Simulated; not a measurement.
# BiPbClO$_{2}$: single-point calculation

The run: single-point calculation of BiPbClO$_{2}$ (Cmcm, 10 atoms in the cell). Method and program: DFT PBEsol, scalar-relativistic, plane waves, PAW, no spin polarisation.

The structure derives from an entry of the Crystallography Open Database. Figures and captions count atoms from 1; the log counts them from 0 in places.

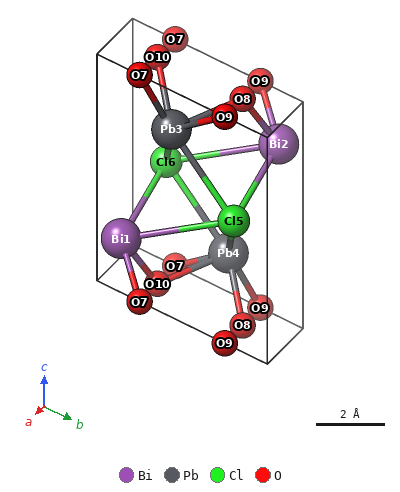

*The structure as given in the input (ball-and-stick view of the cell of the calculation, seen slightly off an axis; atoms are numbered from 1 in the order of the input).*

Input
```yaml
crystal:
  lattice:
    - [0.0, 0.0, 5.575]
    - [-5.627, 0.0, 0.0]
    - [2.8135, -6.2125, 0.0]
  atoms:
    - { symbol: Bi, position: [0.75, 0.09, 0.18] }
    - { symbol: Bi, position: [0.25, 0.91, 0.82] }
    - { symbol: Pb, position: [0.75, 0.385, 0.77] }
    - { symbol: Pb, position: [0.25, 0.615, 0.23] }
    - { symbol: Cl, position: [0.75, 0.75, 0.5] }
    - { symbol: Cl, position: [0.25, 0.25, 0.5] }
    - { symbol: O, position: [0.0, 0.25, 0.0] }
    - { symbol: O, position: [0.5, 0.75, 0.0] }
    - { symbol: O, position: [0.0, 0.75, 0.0] }
    - { symbol: O, position: [0.5, 0.25, 0.0] }
basis:
  ecutwfc: 500
  fft_grid_basis: typed
kpoints:
  mp_grid: { grid: [6, 6, 6] }
hamiltonian:
  xc: pbesol
scf:
  occupations: { method: gaussian, width: 0.05 }
output:
  forces: true
  stress: true
  eigenvalues: true
  bader: true
  write_density: true
  volumetric_format: npy
  elf: true
```

Launch command:
```bash
dft run input.yaml --threads 2 --pin off --max-ram 4096MiB --backend cpu --events-out ev --progress --plain --runs-dir out
```

The program's output
```
Engine: dft, aarch64-unknown-linux-gnu
Pseudopotentials: kind: paw
Pseudopotential: Bi, paw, valence charge 15, recommended cutoff 420 eV (normal), Bi.paw
Pseudopotential: Pb, paw, valence charge 14, recommended cutoff 420 eV (normal), Pb.paw
Pseudopotential: Cl, paw, valence charge 7, recommended cutoff 420 eV (normal), Cl.paw
Pseudopotential: O, paw, valence charge 6, recommended cutoff 420 eV (normal), O.paw
Functional definition: PBEsol
  exchange = pbesol_x
  correlation = pbesol_c
Crystal: 10 atoms, lattice volume = 194.889 Å³
Basis set: ecut = 500 eV, 4961 PW (Γ), exchange–correlation on 90×90×100 points (8 copies of the dense FFT grid, shifted against one another)
Bands: 58, of which v1, the nominal top of the filled ones, is band 48 counted from 1 (47 counted from 0)
Symmetry: 8 space group operations
Space group: Cmcm (ITA 63), of the structure as read, at distance tolerance 5.8e-5 Å
k-points: 52 of 216
Non-local potential: Bi, projectors of the file, l = 0: 2, l = 1: 2, l = 2: 2, l = 3: 2
Non-local potential: Pb, projectors of the file, l = 0: 2, l = 1: 2, l = 2: 2, l = 3: 2
Non-local potential: Cl, projectors of the file, l = 0: 2, l = 1: 2, l = 2: 2
Non-local potential: O, projectors of the file, l = 0: 2, l = 1: 2, l = 2: 1
PAW form: soft (Blöchl's): semilocal exchange-correlation on the pseudo side does not see the compensation charge
PAW frozen core: Bi, regenerated for the run's functional, and the local potential with it (the file was generated under x = pbe(κ = 0.804, μ = 0.2195149727645171), c = pbe(β = 0.06672455060314922))
PAW frozen core: Pb, regenerated for the run's functional, and the local potential with it (the file was generated under x = pbe(κ = 0.804, μ = 0.2195149727645171), c = pbe(β = 0.06672455060314922))
PAW frozen core: Cl, regenerated for the run's functional, and the local potential with it (the file was generated under x = pbe(κ = 0.804, μ = 0.2195149727645171), c = pbe(β = 0.06672455060314922))
PAW frozen core: O, regenerated for the run's functional, and the local potential with it (the file was generated under x = pbe(κ = 0.804, μ = 0.2195149727645171), c = pbe(β = 0.06672455060314922))
PAW one-centre angular grid: Bi, 590 points (default); XC on 64 Gauss nodes
PAW one-centre angular grid: Pb, 590 points (default); XC on 64 Gauss nodes
PAW one-centre angular grid: Cl, 110 points (default); XC on 64 Gauss nodes
PAW one-centre angular grid: O, 110 points (default); XC on 64 Gauss nodes
Initial density: superposition of atomic densities (neutral atoms: chi_scale 0, normalization atom), corrected by the library's trained network
Initial wavefunctions: pseudopotential atomic-orbital guess
Functional: x = pbesol(κ = 0.804, μ = 0.12345679012345678), c = pbesol(β = 0.046)
SCF iter   1: F=—  HF=-52361.545929 eV  |F-HF|=—  |Δ(HF+E_count)|=         —  Δρ=1.29e-2  dr2=3.32e-1  ethr=1.77e-3  ⟨swp⟩=7.2  Hψ=12543  notcnv=0  defer=4
preconditioner: auto → Resta (q_TF=auto, 2.425 Å⁻¹)  ε∞=3.7  [insulator: Δε(μ)=1.739 eV  Ē_g=15.949 eV  σ=0.050 eV  W_gap=1.00  n_scr=42 (ndim 8)  ℏωp=26.1 eV  f_vac=0.005  D(μ)=0.00/eV (n_scr^D=0)  ε∞_Penn≈3.7]
SCF iter   2: F=—  HF=-52361.485956 eV  |F-HF|=—  |Δ(HF+E_count)|=   6.00e-2  Δρ=4.08e-3  dr2=4.02e-2  ethr=3.46e-4  ⟨swp⟩=2.0  Hψ=3833  notcnv=0  defer=222
SCF iter   3: F=—  HF=-52361.478569 eV  |F-HF|=—  |Δ(HF+E_count)|=   7.39e-3  Δρ=8.41e-4  dr2=1.18e-3  ethr=4.19e-5  ⟨swp⟩=2.0  Hψ=3961  notcnv=0  defer=222
SCF iter   4: F=—  HF=-52361.478542 eV  |F-HF|=—  |Δ(HF+E_count)|=   2.75e-5  Δρ=1.41e-4  dr2=2.61e-5  ethr=1.23e-6  ⟨swp⟩=2.0  Hψ=4339  notcnv=0  defer=222
SCF iter   5: F=—  HF=-52361.478564 eV  |F-HF|=—  |Δ(HF+E_count)|=   2.18e-5  Δρ=3.60e-5  dr2=3.06e-6  ethr=2.72e-8  ⟨swp⟩=2.0  Hψ=5289  notcnv=0  defer=222
SCF iter   6: F=—  HF=-52361.478565 eV  |F-HF|=—  |Δ(HF+E_count)|=   1.63e-6  Δρ=1.01e-5  dr2=3.25e-7  ethr=3.19e-9  ⟨swp⟩=2.0  Hψ=3906  notcnv=0  defer=222
SCF iter   7: F=-52361.478565 eV  HF=-52361.478565 eV  |F-HF|=4.71e-9  |Δ(HF+E_count)|=   1.75e-7  Δρ=2.61e-6  dr2=1.38e-8  ethr=1.04e-10  ⟨swp⟩=10.8  Hψ=14919  notcnv=0
SCF 1 converged in 7 iterations: F = -52361.478565 eV  dr2 = 1.38e-8
  greatest PAW one-centre occupation: 0.991 electrons in one spin orbital (limit 2), on the Bi atom at site 1 (counted from 0), in its partial waves of l = 2
```

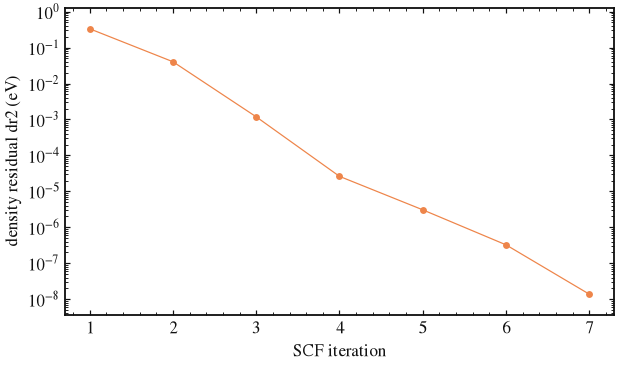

*Convergence of the self-consistent field: density residual dr2 against the SCF iteration.*

The residual falls at every step.

```
SCF converged after 7 iterations
Free energy (F): -52361.478565 eV
Harris-Foulkes:  -52361.478565 eV  (|F-HF|=4.71e-9)
Internal energy: -52361.478565 eV  (E = F + TS)
E sigma→0 (E₀):  -52361.478565 eV
Fermi energy:    8.565869 eV
--- Per-component energies (eV) ---
  E_band       = -333.230038
  E_kinetic    = 2190.737906
  E_local      = -7471.884288  (includes V_loc(G=0)·N_el)
  E_nonlocal   = 2088.621892
  E_hartree    = 2702.533250
  E_xc         = -1241.518749
  E_vxc        = -1169.331087  (∫ρ·V_xc dr)
  E_paw        = -43419.184973  (= ΣΔE_a)
  E_vpaw       = -1376.445263  (= ΣTr[D̂ρ^β])
  E_aug_tail   = 0.003612  (compensation charges beyond the density's cutoff)
  E_ewald      = -7211.388969
  E_core_change = 0.601753  (= ΣΔE_core)
  E_smearing   = -0.000000  (= −TS)
  E_closure    = -0.000000  (closes the sum)
  Σ components = -52361.478565   (vs F -52361.478565, Δ=0.00e0)
--- Forces (eV/Å), atoms counted from 1 ---
  atom   1  Bi     0.00000000     0.85189518     0.00000000
  atom   2  Bi     0.00000000    -0.85189518    -0.00000000
  atom   3  Pb     0.00000000    -0.72681621    -0.00000000
  atom   4  Pb     0.00000000     0.72681621     0.00000000
  atom   5  Cl     0.00000000     0.00335814    -0.00000000
  atom   6  Cl     0.00000000    -0.00335814     0.00000000
  atom   7  O      0.75312455    -0.00000000     0.00000000
  atom   8  O     -0.75312455    -0.00000000     0.00000000
  atom   9  O     -0.75312455     0.00000000    -0.00000000
  atom  10  O      0.75312455     0.00000000    -0.00000000
  max |Σ_I F_I| component: 1.11e-16 eV/Å
--- Stress (GPa, compression-positive) ---
       -3.569630      -0.000000      -0.000000
       -0.000000      -3.113794      -0.000000
       -0.000000      -0.000000      -2.250430
  P = ⅓ Tr σ = -2.9780 GPa (-29.780 kbar)
--- Band table (eV; the first three rows and the last of 52) ---
  k-point 0: bands = ["-14.4369", "-14.4231", "-14.3769", "-14.2819", "-14.2689", "-14.2684", "-14.2664", "-14.2508", "-14.2325", "-14.2275", "-10.3065", "-9.1470", "-9.1099", "-8.5383", "-7.4662", "-7.4503", "-7.4483", "-7.4365", "-7.4271", "-7.4023", "-7.3946", "-7.1330", "-7.0692", "-6.8947", "-6.1723", "-5.8135", "-2.3174", "-1.2810", "0.3732", "1.7796", "3.2709", "3.7324", "4.0186", "4.2726", "4.6726", "4.7827", "5.4910", "5.7707", "5.7918", "5.8154", "5.8422", "6.2167", "6.3000", "6.4604", "6.6056", "7.0857", "7.1589", "7.6016", "9.5038", "10.3068", "11.7584", "12.0923", "12.6697", "13.0027", "13.1953", "13.3563", "13.8734", "14.4310"]
  k-point 1: bands = ["-14.4368", "-14.4231", "-14.3770", "-14.2819", "-14.2690", "-14.2684", "-14.2663", "-14.2508", "-14.2324", "-14.2276", "-10.3028", "-9.1460", "-9.1110", "-8.5384", "-7.4666", "-7.4497", "-7.4470", "-7.4405", "-7.4205", "-7.4037", "-7.3957", "-7.1294", "-7.0725", "-6.8951", "-6.1899", "-5.8136", "-2.2912", "-1.3200", "0.4201", "1.7843", "3.3021", "3.7021", "3.9852", "4.0574", "4.7052", "5.0371", "5.6008", "5.7160", "5.8361", "5.8635", "5.9300", "6.1258", "6.2189", "6.4529", "6.6043", "7.0857", "7.1589", "7.4002", "9.6936", "10.5647", "11.2910", "12.0066", "12.7397", "12.9572", "13.0255", "13.5291", "13.7738", "14.5511"]
  k-point 2: bands = ["-14.4365", "-14.4232", "-14.3773", "-14.2817", "-14.2693", "-14.2682", "-14.2663", "-14.2510", "-14.2322", "-14.2278", "-10.2953", "-9.1439", "-9.1131", "-8.5387", "-7.4692", "-7.4486", "-7.4443", "-7.4406", "-7.4131", "-7.4067", "-7.3979", "-7.1223", "-7.0792", "-6.8959", "-6.2247", "-5.8138", "-2.2342", "-1.3996", "0.5113", "1.7913", "3.3486", "3.6455", "3.7076", "4.2386", "4.7149", "5.1299", "5.4811", "5.6785", "5.9683", "5.9969", "6.0655", "6.2155", "6.2234", "6.4284", "6.6045", "7.0198", "7.0858", "7.1589", "9.9480", "10.6578", "11.1337", "11.9014", "12.5448", "12.7927", "12.8958", "13.3662", "13.9523", "14.7027"]
  k-point 51: bands = ["-14.4080", "-14.4080", "-14.3525", "-14.3525", "-14.2650", "-14.2650", "-14.2644", "-14.2644", "-14.2351", "-14.2351", "-9.5650", "-9.5650", "-9.0030", "-9.0030", "-7.4525", "-7.4525", "-7.4253", "-7.4253", "-7.4165", "-7.4165", "-7.2696", "-7.2696", "-7.1824", "-7.1824", "-5.9373", "-5.9373", "-1.4785", "-1.4785", "0.9322", "0.9322", "3.9227", "3.9227", "4.2613", "4.2613", "4.6515", "4.6515", "5.0200", "5.0200", "5.2972", "5.2972", "6.1230", "6.1230", "6.1599", "6.1599", "6.7885", "6.7885", "7.5420", "7.5420", "11.0939", "11.0939", "12.2621", "12.2621", "12.7298", "12.7298", "13.3963", "13.3963", "14.1268", "14.1268"]
--- Bader charges: 10 sites ---
  site symbol  charge [e]  shift [e]
     0     Bi      1.7261     0.0011
     1     Bi      1.7261     0.0011
     2     Pb      1.2950     0.0004
     3     Pb      1.2951     0.0004
     4     Cl     -0.7328     0.0000
     5     Cl     -0.7328     0.0000
     6      O     -1.1442     0.0007
     7      O     -1.1442     0.0007
     8      O     -1.1442     0.0007
     9      O     -1.1442     0.0007
  estimated error of the sums over rays = 2.7e-4 e
```

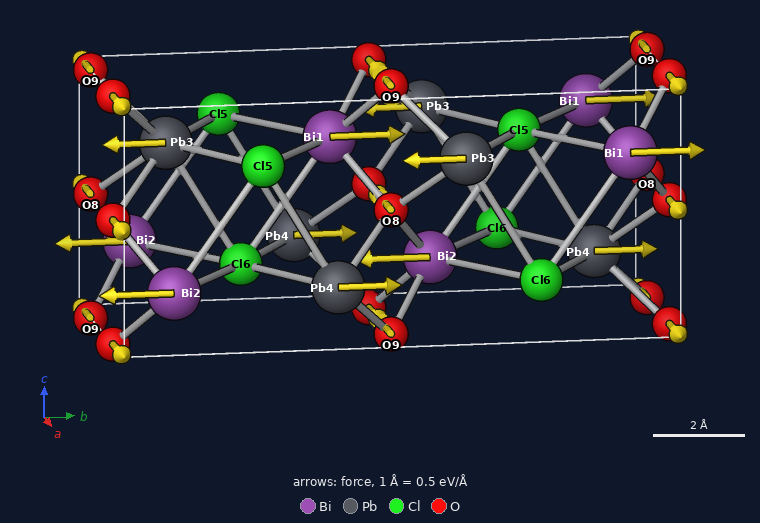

*Forces on the atoms as yellow arrows (ball-and-stick view of the cell 2 times as large as that of the calculation, set on its symmetry axes, seen slightly off an axis; atoms are numbered from 1 in the order of the input); the smallest are left out.*

The largest act on Bi1, Bi2 (0.85 eV/Å); all 4 O atoms (0.75 eV/Å); Pb3, Pb4 (0.73 eV/Å). The geometry is not a stationary point of this energy.

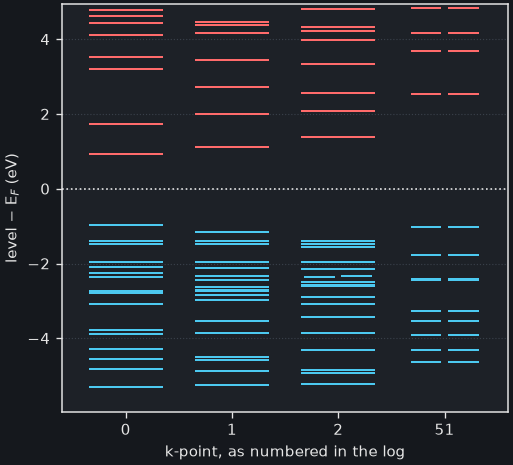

*Kohn–Sham levels near the Fermi level (dotted) at the few k-points that the log prints; levels within 0.02 eV of each other stand side by side.*

Among these points the highest filled and lowest empty levels are 1.90 eV apart; the gap on the full mesh, 1.88 eV, has an edge at a point that isn't printed.

Summary

- outcome: converged
- space group (tolerance 0.01 Å): Cmcm (63)
- electrons treated: 96
- free energy: −52361.4786 eV
- Fermi energy: 8.566 eV
- gap on the k-point mesh: 1.88 eV
- pressure: −2.98 GPa
- largest force (length of the vector): 0.852 eV/Å
- hardware: 2 threads of Arm Neoverse V1, 24 GiB of memory available, shared host
- wall time: 58 s (CPU time 1.9 min)
- peak memory: 0.87 GiB

Remarks

Spin–orbit coupling is left out, which matters for Bi and Pb.
